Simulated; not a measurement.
# CdAg (Pm-3m): a soft mode frozen in

Aim: this structure of CdAg (Pm-3m) is to be tested for unstable modes, and one is followed downhill.

Calculated with an electronic-structure code; DFT PBEsol, scalar-relativistic, plane waves, PAW; PAW set soft_1.

## Step 1: Starting point

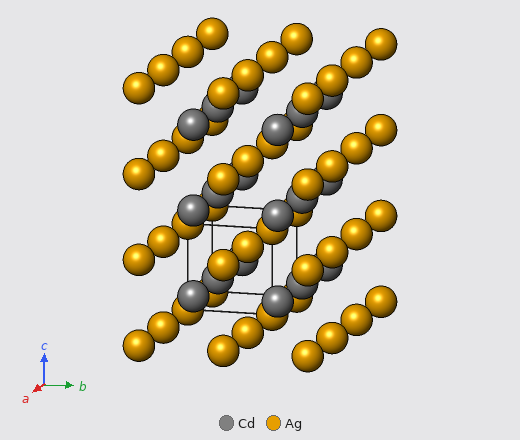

Start, viewed slightly off an axis; cadmium grey, silver orange. 3×2×3 cells are drawn. Some periodic images of atoms are drawn too.

## Step 2: Phonons on a q mesh

The cell comes from relaxations at this level that are not shown. Stability and thermal properties need the whole zone. Linear response on a 4×4×4 q mesh gives force constants as far as a supercell of that size would.

The input, input.yaml:

```yaml
crystal:
  lattice:
    - [3.3099760441, 0.0, 0.0]
    - [0.0, 3.3099760441, 0.0]
    - [0.0, 0.0, 3.3099760441]
  atoms:
    - { symbol: Cd, position: [0.5, 0.5, 0.5] }
    - { symbol: Ag, position: [0.0, 0.0, 0.0] }
kpoints:
  mp_grid: { grid: [12, 12, 12] }
hamiltonian:
  xc: pbesol
  pseudopotentials: { kind: paw, paw: { folder: soft_1 }, xc_functional: pbe }
scf:
  occupations: { method: methfessel_paxton, width: 0.2 }
output:
  eigenvalues: true
phonons:
  method: dfpt
  qmesh: [4, 4, 4]
  temperatures: { t_max: 1000, t_step: 50 }
  qpath:
    path:
      - [[0.0, 0.0, 0.0], [0.0, 0.5, 0.0], [0.5, 0.5, 0.0], [0.0, 0.0, 0.0], [0.5, 0.5, 0.5], [0.0, 0.5, 0.0]]
      - [[0.5, 0.5, 0.5], [0.5, 0.5, 0.0]]
    npoints: 10
```

Launch:

```
$ dft run input.yaml --threads 4 --pin off --max-ram 10240MiB --backend cpu --events-out ev --progress --plain --runs-dir out
```

Numbers of over 12 decimals in the logs are rounded to 6 here.

The program printed:

```text
Engine: dft, x86_64-unknown-linux-gnu
Pseudopotentials: kind: paw
Pseudopotential: Cd, paw, valence charge 20, recommended cutoff 420 eV (normal), soft_1/Cd.paw
Pseudopotential: Ag, paw, valence charge 19, recommended cutoff 420 eV (normal), soft_1/Ag.paw
Functional definition: PBEsol
  exchange = pbesol_x
  correlation = pbesol_c
Crystal: 2 atoms, lattice volume = 36.264 Å³
Basis set: ecut = 420 eV, 739 PW (Γ), exchange–correlation on 48×48×48 points (8 copies of the dense FFT grid, shifted against one another)
Bands: 24, of which v1, the nominal top of the filled ones, is band 20 counted from 1 (19 counted from 0)
Symmetry: 48 space group operations
k-points: 84 of 1728
Non-local potential: Cd, projectors of the file, l = 0: 3, l = 1: 2, l = 2: 2, l = 3: 1
Non-local potential: Ag, projectors of the file, l = 0: 3, l = 1: 2, l = 2: 2, l = 3: 1
PAW form: soft (Blöchl's): semilocal exchange-correlation on the pseudo side does not see the compensation charge
PAW frozen core: Cd, regenerated for the run's functional, and the local potential with it (the file was generated under x = pbe(κ = 0.804, μ = 0.219515), c = pbe(β = 0.066725))
PAW frozen core: Ag, regenerated for the run's functional, and the local potential with it (the file was generated under x = pbe(κ = 0.804, μ = 0.219515), c = pbe(β = 0.066725))
PAW one-centre angular grid: Cd, 590 points (default); XC on 64 Gauss nodes
PAW one-centre angular grid: Ag, 590 points (default); XC on 64 Gauss nodes
Initial density: superposition of atomic densities (chi_scale 0.1, normalization cell, long waves kept (reshape's long-wave potential 0.00 eV rms))
Initial wavefunctions: pseudopotential atomic-orbital guess
Functional: x = pbesol(κ = 0.804, μ = 0.123457), c = pbesol(β = 0.046)
SCF iter   1: F=—  HF=-15707.460596 eV  |F-HF|=—  |Δ(HF+E_count)|=         —  Δρ=9.27e-2  dr2=3.68e0  ethr=3.10e-3  ⟨swp⟩=4.6  Hψ=7363  notcnv=0
preconditioner: auto → Kerker (q_TF=auto, 2.762 Å⁻¹)  [metal: Δε(μ)=0.062 eV  Ē_g=12.563 eV  σ=0.200 eV  W_gap=0.26  n_scr=18 (ndim 8)  ℏωp=29.6 eV  f_vac=0.000  D(μ)=0.69/eV (n_scr^D=0)]
SCF iter   2: F=—  HF=-15706.651186 eV  |F-HF|=—  |Δ(HF+E_count)|=   8.09e-1  S|Δr|=    0.00e0  Δρ=2.42e-2  dr2=2.35e-1  ethr=3.10e-3  ⟨swp⟩=2.0  Hψ=4248  notcnv=0  defer=31
SCF iter   3: F=—  HF=-15706.596493 eV  |F-HF|=—  |Δ(HF+E_count)|=   5.47e-2  S|Δr|=    0.00e0  Δρ=1.23e-2  dr2=4.75e-2  ethr=6.03e-4  ⟨swp⟩=1.0  Hψ=2656  notcnv=0  defer=31
SCF iter   4: F=—  HF=-15706.590333 eV  |F-HF|=—  |Δ(HF+E_count)|=   6.16e-3  S|Δr|=    0.00e0  Δρ=2.93e-3  dr2=1.85e-3  ethr=1.22e-4  ⟨swp⟩=2.4  Hψ=3110  notcnv=0  defer=31
SCF iter   5: F=—  HF=-15706.590396 eV  |F-HF|=—  |Δ(HF+E_count)|=   6.32e-5  S|Δr|=    0.00e0  Δρ=7.52e-4  dr2=1.05e-4  ethr=4.74e-6  ⟨swp⟩=2.3  Hψ=3239  notcnv=0  defer=31
SCF iter   6: F=—  HF=-15706.590384 eV  |F-HF|=—  |Δ(HF+E_count)|=   1.25e-5  S|Δr|=    0.00e0  Δρ=2.24e-4  dr2=1.37e-5  ethr=2.68e-7  ⟨swp⟩=2.0  Hψ=3212  notcnv=0  defer=31
SCF iter   7: F=—  HF=-15706.590379 eV  |F-HF|=—  |Δ(HF+E_count)|=   4.68e-6  S|Δr|=    0.00e0  Δρ=3.02e-5  dr2=2.26e-7  ethr=3.53e-8  ⟨swp⟩=2.8  Hψ=3237  notcnv=0  defer=31
SCF iter   8: F=—  HF=-15706.590384 eV  |F-HF|=—  |Δ(HF+E_count)|=   5.24e-6  S|Δr|=    0.00e0  Δρ=6.14e-6  dr2=1.05e-8  ethr=5.80e-10  ⟨swp⟩=2.1  Hψ=2918  notcnv=0  defer=31
SCF iter   9: F=—  HF=-15706.590384 eV  |F-HF|=—  |Δ(HF+E_count)|=  4.20e-10  S|Δr|=    0.00e0  Δρ=5.13e-7  dr2=1.20e-10  ethr=2.70e-11  ⟨swp⟩=2.0  Hψ=2419  notcnv=0  defer=31
SCF iter  10: F=-15706.590384 eV  HF=-15706.590384 eV  |F-HF|=3.64e-12  |Δ(HF+E_count)|=  7.28e-12  S|Δr|=    0.00e0  Δρ=1.35e-7  dr2=9.13e-12  ethr=1.00e-12  ⟨swp⟩=6.6  Hψ=8630  notcnv=0
the search or the solves at the SCF's close seem to have found levels that the self-consistency loop had missed (the run counts 1). By its estimate they hold under 1e-12 electrons; where the run keeps them, the occupations were computed again with them
SCF 1 converged in 10 iterations: F = -15706.590384 eV  dr2 = 9.13e-12
  greatest PAW one-centre occupation: 1.001 electrons in one spin orbital (limit 2), on the Ag atom at site 1 (counted from 0), in its partial waves of l = 0
phonons: the bands overlap, so this run is a metal and interpolates without the dipole-dipole term. If the crystal is really an insulator or semiconductor, its LO-TO splitting is missing
NSCF: frozen V_eff on 84 k-points
WARN: eigensolver did not converge in 4 slots of this pass, the one above among them; of largest residual over every band (k=46): 1 band(s) unlocked (lowest unlocked band 23, counted from 0; max residual 6.53e-6 eV among the unlocked bands, 6.53e-6 eV over every band); of lowest unlocked band (k=21): band 23
NSCF: frozen V_eff on 196 k-points
DFPT response loops at q = (0, 0, 0) (fractional): preconditioner auto → Kerker (q_TF=auto, 2.762 Å⁻¹) (partly filled bands, converged f_vac=0.000); β = 1.00, the filter's whole step (`scf.mixing.beta` (0.50) is not read by the response loops under this deck's `scf.mixing.preconditioner`; to damp them name `kerker` or `kerker_dos`, under which they read `scf.mixing.beta`, and type it under 1.00, their step now; both keys bind the ground state too); Broyden in place of MSR1
NSCF: frozen V_eff on 1176 k-points
DFPT response loops at q = (0, 0, 0.25) (fractional): mixed as the last ones told, above
NSCF: frozen V_eff on 686 k-points
DFPT response loops at q = (0, 0, -0.5) (fractional): mixed as the last ones told, above
NSCF: frozen V_eff on 2016 k-points
DFPT response loops at q = (0, 0.25, 0.25) (fractional): mixed as the last ones told, above
NSCF: frozen V_eff on 1176 k-points
DFPT response loops at q = (0, 0.25, -0.5) (fractional): mixed as the last ones told, above
NSCF: frozen V_eff on 686 k-points
DFPT response loops at q = (0, -0.5, -0.5) (fractional): mixed as the last ones told, above
NSCF: frozen V_eff on 1872 k-points
DFPT response loops at q = (0.25, 0.25, 0.25) (fractional): mixed as the last ones told, above
NSCF: frozen V_eff on 2016 k-points
DFPT response loops at q = (0.25, 0.25, -0.5) (fractional): mixed as the last ones told, above
NSCF: frozen V_eff on 1176 k-points
DFPT response loops at q = (0.25, -0.5, -0.5) (fractional): mixed as the last ones told, above
NSCF: frozen V_eff on 392 k-points
DFPT response loops at q = (-0.5, -0.5, -0.5) (fractional): mixed as the last ones told, above
SCF converged after 10 iterations
Stability not checked: this state was not tested for a lower state beside it, because cold or Methfessel-Paxton smearing, or corrected tetrahedra, fill the levels in a way that the test cannot read (fill_not_monotonic; see scf.lower_state_search)
Free energy (F): -15706.590384 eV
Harris-Foulkes:  -15706.590384 eV  (|F-HF|=3.64e-12)
Internal energy: -15706.590937 eV  (E = F + TS)
E sigma→0 (E₀):  -15706.590522 eV
Entropy (-TS):   0.000552 eV (0.276 meV/atom)
Fermi energy:    16.936628 eV
--- Per-component energies (eV) ---
  E_band       = -595.999252
  E_kinetic    = 908.277319
  E_local      = -4828.832696  (includes V_loc(G=0)·N_el)
  E_nonlocal   = 155.834263
  E_hartree    = 2309.814641
  E_xc         = -314.731943
  E_vxc        = -398.155755  (∫ρ·V_xc dr)
  E_paw        = -7915.271171  (= ΣΔE_a)
  E_vpaw       = -1052.752391  (= ΣTr[D̂ρ^β])
  E_aug_tail   = 0.000618  (compensation charges beyond the density's cutoff)
  E_ewald      = -6022.346669
  E_core_change = 0.664701  (= ΣΔE_core)
  E_smearing   = 0.000552  (= −TS)
  E_closure    = -0.000000  (closes the sum)
  Σ components = -15706.590384   (vs F -15706.590384, Δ=0.00e0)
--- Band table (eV; the first three rows and the last of 84) ---
  k-point 0: bands = [... 16 lower, 12.6732, 12.6732, 12.6732, 21.9813, 21.9813, 21.9813, 26.7931, 27.8996]
  k-point 1: bands = [... 16 lower, 12.6191, 12.6191, 12.6609, 21.1372, 22.1775, 22.1775, 27.1016, 27.9181]
  k-point 2: bands = [... 16 lower, 12.4775, 12.4775, 12.6270, 19.4721, 22.7437, 22.7437, 27.2534, 27.9752]
  k-point 83: bands = [... 16 lower, 12.9501, 12.9501, 19.4345, 21.1550, 21.1550, 21.1550, 21.3249, 21.3249]
--- Phonons (Γ-DFPT): 2 representative perturbations + reference (Σ response iterations 6) ---
  ASR residual: 9.764e-5 → 0.000e0 eV/Å²; symmetrization residual: 2.308e-5 eV/Å²
  ASR residual per site (eV/Å²): 9.76e-5 1.24e-5
  Γ frequencies (cm⁻¹): 0.00 0.00 0.00 135.73 135.73 135.73
--- Phonons (arbitrary-q DFPT): 10 irreducible q on the 4×4×4 mesh ---
  q = [0.0000, 0.0000, 0.0000] (star 1, of the zone-centre solve; hermiticity 1.24e-5, symmetrization 8.00e-12): -0.00 -0.00 0.00 135.73 135.73 135.73
  q = [0.0000, 0.0000, 0.2500] (star 6, 4 solved perturbations in 1848 linear systems a pass and spin channel, the states on 588 of 1728 k-point pairs; hermiticity 8.20e-6, symmetrization 3.56e-12): 54.58 54.58 72.07 126.05 126.05 136.71
  q = [0.0000, 0.0000, -0.5000] (star 3, 4 solved perturbations in 1078 linear systems a pass and spin channel, the states on 343 of 1728 k-point pairs; hermiticity 8.70e-10, symmetrization 1.43e-8): 94.36 94.36 96.20 96.20 106.13 123.34
  q = [0.0000, 0.2500, 0.2500] (star 12, 4 solved perturbations in 3108 linear systems a pass and spin channel, the states on 1008 of 1728 k-point pairs; hermiticity 7.26e-6, symmetrization 1.12e-12): -6.37 73.45 94.94 116.30 116.93 148.96
  q = [0.0000, 0.2500, -0.5000] (star 12, 6 solved perturbations on 588 of 1728 k-point pairs; hermiticity 2.31e-6, symmetrization 4.42e-8): 49.19 52.27 98.11 98.60 143.85 148.90
  q = [0.0000, -0.5000, -0.5000] (star 3, 4 solved perturbations in 1078 linear systems a pass and spin channel, the states on 343 of 1728 k-point pairs; hermiticity 3.26e-6, symmetrization 1.33e-10): -16.99 -16.99 100.41 104.07 160.38 160.38
  q = [0.2500, 0.2500, 0.2500] (star 8, 2 solved perturbations on 936 of 1728 k-point pairs; hermiticity 1.87e-6, symmetrization 6.62e-12): 49.18 49.18 77.94 131.60 135.56 135.56
  q = [0.2500, 0.2500, -0.5000] (star 12, 4 solved perturbations in 3108 linear systems a pass and spin channel, the states on 1008 of 1728 k-point pairs; hermiticity 2.26e-6, symmetrization 3.74e-8): 46.50 53.90 92.91 104.86 142.58 147.77
  q = [0.2500, -0.5000, -0.5000] (star 6, 4 solved perturbations in 1848 linear systems a pass and spin channel, the states on 588 of 1728 k-point pairs; hermiticity 1.05e-6, symmetrization 1.51e-9): 46.83 46.83 93.68 102.47 144.59 144.59
  q = [-0.5000, -0.5000, -0.5000] (star 1, 2 solved perturbations on 196 of 1728 k-point pairs; hermiticity 3.42e-13, symmetrization 3.35e-12): 98.59 98.59 98.59 115.82 115.82 115.82
  sum rule: each row above includes the acoustic sum rule's correction from the zone centre's row sums; it moved no ω² by more than (0.49 cm⁻¹)²
  mesh force constants: q→R imaginary residual 4.12e-18; ASR residual 9.764e-5 → 0.000e0 eV/Å²; symmetrization residual 5.329e-15 eV/Å²
  interpolated dispersion: 62 rows × 6 modes
  density of states and harmonic sums: on the 20×20×20 q-mesh, interpolated from the force constants of a 4×4×4 supercell (no non-analytic term)
  largest difference from the sums on the solved wave vectors: F 9.21e-2 eV, S 1.15e-4 and C_V 2.34e-5 eV/K
  zero-point energy: 0.035759 eV/cell   skipped modes (ω ≤ 0): 26, of them read as no rigid motion or as one in doubt: 23 (5.775e-2 modes/cell left out, lowest -16.99 cm⁻¹)   left out of the sums: 9.69e-3 of the cell's modes: C_V's classical limit lies that fraction below 3 k_B per atom; for a crystal, a wire or a layer, F and S can be off by more, and a phonons.interpolated_qmesh denser along its periods is the remedy for the sampling
```

Run time: 3.6 min. Hardware: 4 threads of Intel Xeon Platinum 8488C (Sapphire Rapids), shared host; peak memory 2.2 GiB; 14 min of CPU time.

Reading the cycles: dr2 is the Hartree energy of the density residual (eV), the measure of convergence; HF is the Harris–Foulkes estimate of the energy, which meets the free energy F at convergence.

Numbers from this step:

* volume per atom: 18.13 Å³
* gap on the k-mesh: 0 eV
* sum-rule residual before enforcement: 9.76e-5 eV/Å²
* lowest frequency on the path: -16.99 cm⁻¹
* point group: m-3m
* highest frequency on the path or at a solved wavevector: 160.4 cm⁻¹
* highest optical mode at the zone centre (no LO-TO term): 135.7 cm⁻¹
* lowest optical zone-centre mode: 135.7 cm⁻¹
* lowest mode on the q mesh (acoustic modes at Γ apart): -16.99 cm⁻¹

Frequencies (cm⁻¹) solved at each irreducible wavevector; negative means imaginary. Frequencies by wavevector, by row:

```csv
q in reciprocal lattice units,star,mode 1,mode 2,mode 3,mode 4,mode 5,mode 6
0 0 0,1,0,0,0,135.7,135.7,135.7
0 0 0.25,6,54.6,54.6,72.1,126,126,136.7
0 0 -0.5,3,94.4,94.4,96.2,96.2,106.1,123.3
0 0.25 0.25,12,-6.4,73.5,94.9,116.3,116.9,149
0 0.25 -0.5,12,49.2,52.3,98.1,98.6,143.8,148.9
0 -0.5 -0.5,3,-17,-17,100.4,104.1,160.4,160.4
0.25 0.25 0.25,8,49.2,49.2,77.9,131.6,135.6,135.6
0.25 0.25 -0.5,12,46.5,53.9,92.9,104.9,142.6,147.8
0.25 -0.5 -0.5,6,46.8,46.8,93.7,102.5,144.6,144.6
-0.5 -0.5 -0.5,1,98.6,98.6,98.6,115.8,115.8,115.8
```

Interpolated from a 4×4×4 q mesh. Phonon branches along the path, in cm⁻¹:

```csv
point,branch 1,branch 2,branch 3,branch 4,branch 5,branch 6
Γ,0,0,0,136,136,136
X,94,94,96,96,106,123
M,-17,-17,100,104,160,160
Γ,0,0,0,136,136,136
R,99,99,99,116,116,116
X,94,94,96,96,106,123
jump to R,99,99,99,116,116,116
M,-17,-17,100,104,160,160
```

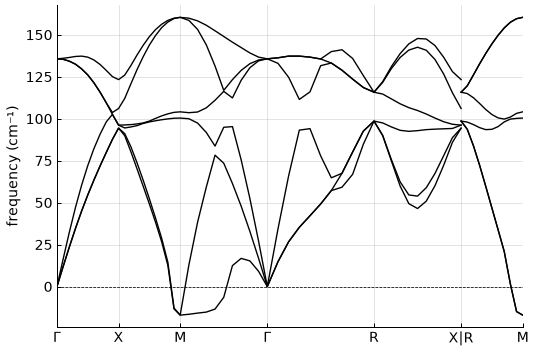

Phonon branches along the path.

Symmetry leaves 10 wavevectors to solve. The lowest mode among them, the acoustic zeros apart, lies at q = (0, -0.5, -0.5) and is imaginary, 17.0i cm⁻¹, so the energy falls along it.

## Step 3: The mode frozen in, largest atomic shift 0 Å

The mode followed lies at q = (0, -0.5, -0.5) with frequency 17.0i cm⁻¹ and is 2-fold degenerate, the softest among the wavevectors solved. At small amplitude the distorted cell has space group no. 51 by a symmetry search on the positions. The undistorted cell that holds it gives the zero of energy on the same k mesh.

System of this step: CdAg. The structure is cubic, space group Pm-3m (No. 221). Conventional cell: a = 3.310 Å, b = 3.310 Å, c = 3.310 Å, α = 90.00°, β = 90.00°, γ = 90.00°. Nearest to Cd lie 8 Ag at 2.87 Å. Ag has 8 Cd at 2.87 Å nearest. Farther neighbours are not listed.

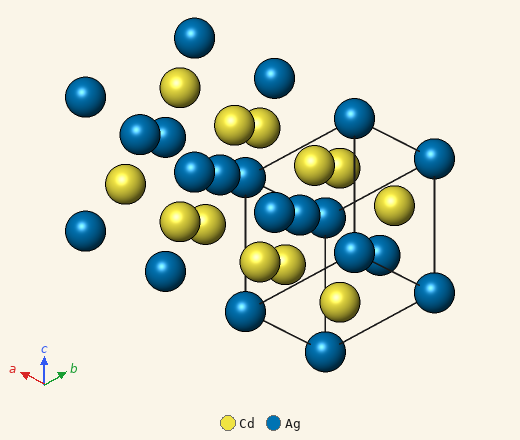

The cell of this step (cadmium yellow, silver blue). 3×1×1 cells are drawn. Some periodic images of atoms are drawn too.

input.yaml, the sections that differ from step 2:

```yaml
crystal:
  lattice:
    - [-3.3099760441, 0.0, 0.0]
    - [0.0, -3.3099760441, -3.3099760441]
    - [0.0, -3.3099760441, 3.3099760441]
  atoms:
    - { symbol: Cd, position: [0.5, 0.0, 0.5] }
    - { symbol: Cd, position: [0.5, 0.5, 0.0] }
    - { symbol: Ag, position: [1.0, 0.5, 0.5] }
    - { symbol: Ag, position: [1.0, 0.0, 0.0] }
kpoints:
  mp_grid: { grid: [12, 10, 10] }
output:
  forces: true
  stress: true
  eigenvalues: true
# hamiltonian, scf: as in step 2
# phonons: removed
```

The program printed:

```text
[...]
Crystal: 4 atoms, lattice volume = 72.528 Å³
Basis set: ecut = 420 eV, 1459 PW (Γ), exchange–correlation on 48×64×64 points (8 copies of the dense FFT grid, shifted against one another)
Bands: 47, of which v1, the nominal top of the filled ones, is band 39 counted from 1 (38 counted from 0)
Symmetry: 32 space group operations
[...]
k-points: 147 of 1200
[...]
k-point 0: bands = [... 35 lower, 12.6707, 12.9230, 15.4409, 15.4409, 18.4760, 18.8994, 21.9808, 21.9808, ... 4 higher]
  k-point 1: bands = [... 35 lower, 12.6668, 12.8351, 14.8640, 15.6249, 18.6522, 19.4705, 21.6923, 21.7332, ... 4 higher]
  k-point 2: bands = [... 35 lower, 12.6336, 12.6570, 13.8182, 16.1086, 18.7600, 20.9366, 21.0678, 21.1009, ... 4 higher]
  k-point 146: bands = [... 35 lower, 12.9223, 15.4405, 15.4405, 15.4407, 15.4407, 18.4760, 18.4760, 18.8994, ... 4 higher]
[key lines of the parts left out:]
SCF converged after 8 iterations
Free energy (F): -31413.189259 eV
Fermi energy:    16.979917 eV
P = ⅓ Tr σ = -0.1222 GPa (-1.222 kbar)
```

It took 3.5 s on 4 threads; peak memory 0.67 GiB.

This step gave:

* pressure: -0.1222 GPa
* energy from the undistorted cell: 0 meV/atom

The run ends at a pressure of -0.12 GPa.

## Step 4: The mode frozen in, largest atomic shift 0.14 Å

The atoms are moved along the unstable eigenvector, the largest shift by 0.14 Å, with the cell fixed.

input.yaml, the sections that differ from step 3:

```yaml
crystal:
  lattice:
    - [-3.3099760441, 0.0, 0.0]
    - [0.0, -3.3099760441, -3.3099760441]
    - [0.0, -3.3099760441, 3.3099760441]
  atoms:
    - { symbol: Cd, position: [0.5, -0.0262588167, 0.5] }
    - { symbol: Cd, position: [0.5, 0.5262588167, 0.0] }
    - { symbol: Ag, position: [1.0, 0.4700919439, 0.5] }
    - { symbol: Ag, position: [1.0, 0.0299080561, 0.0] }
# kpoints, hamiltonian, scf, output: as in step 3
```

The program printed:

```text
[...]
Crystal: 4 atoms, lattice volume = 72.528 Å³
Basis set: ecut = 420 eV, 1459 PW (Γ), exchange–correlation on 48×64×64 points (8 copies of the dense FFT grid, shifted against one another)
Bands: 47, of which v1, the nominal top of the filled ones, is band 39 counted from 1 (38 counted from 0)
Symmetry: 8 space group operations
[...]
k-points: 252 of 1200
[...]
k-point 0: bands = [... 35 lower, 12.6880, 12.9065, 15.4385, 15.5558, 18.3976, 18.8099, 21.9781, 22.1881, ... 4 higher]
  k-point 1: bands = [... 35 lower, 12.6830, 12.8773, 14.8612, 15.7075, 18.5052, 19.4405, 21.8817, 21.9382, ... 4 higher]
  k-point 2: bands = [... 35 lower, 12.6814, 12.7788, 13.8166, 16.1223, 18.5710, 20.8787, 21.2371, 21.3552, ... 4 higher]
  k-point 251: bands = [... 35 lower, 12.9267, 15.4704, 15.4704, 15.4762, 15.4762, 18.4384, 18.4384, 18.8757, ... 4 higher]
[key lines of the parts left out:]
SCF converged after 8 iterations
Free energy (F): -31413.190641 eV
Fermi energy:    16.975757 eV
P = ⅓ Tr σ = -0.0391 GPa (-0.391 kbar)
```

Wall time 6.2 s (4 threads); peak memory 0.87 GiB; 24 s of CPU time.

Numbers from this step:

```
pressure                         : -0.03909 GPa
energy from the undistorted cell : -0.362 meV/atom
```

The energy, extrapolated to zero smearing, is -0.36 meV/atom against the undistorted cell.

The run ends at a pressure of -0.04 GPa, with forces up to 0.0077 eV/Å.

## Step 5: Energy along the mode, all amplitudes (two of the runs are shown above)

An imaginary frequency means negative curvature, so the energy should fall and then rise again as anharmonic terms take over.

Numbers from this step:

- depth at the lowest point sampled: 0.362 meV/atom
- largest atomic shift at that point: 0.14 Å

Table of energy from the parent by largest atomic shift:

```csv
largest atomic shift (Å),energy from the parent (meV/atom)
0.000,0
0.040,-0.087
0.080,-0.286
0.140,-0.362
0.220,1.81
0.320,13.5
```

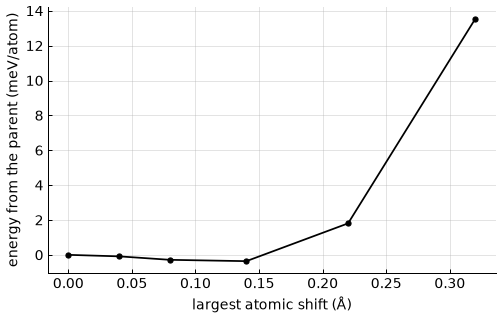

Energy from the parent, plotted against largest atomic shift.

Displacement at unit largest shift by atom:

```csv
atom,x (Å),y (Å),z (Å),size
Cd1,0.000,0.621,0.621,0.878
Cd2,0.000,-0.621,-0.621,0.878
Ag3,0.000,0.707,0.707,1.000
Ag4,0.000,-0.707,-0.707,1.000
```

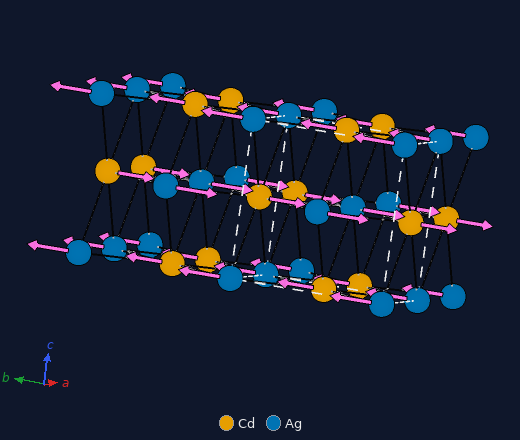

Displacement at unit largest shift as arrows, the longest 1.000 Å. 2×2×1 cells are drawn. Some periodic images of atoms are drawn too.

The lowest of the steps tried is at 0.14 Å, 0.362 meV/atom below the parent; the bottom of the well need not coincide with a step.

[end of part 1 of 2]

[Logs are printed without paths, hosts, clocks, repeated set-up lines and the standing remarks that a program may print on its own settings, such as how far it seeks lower states.]

[Hosts, paths, dates, database ids (printed as entryN), source tags and the programs' standing remarks are cut or masked in the printed files.]
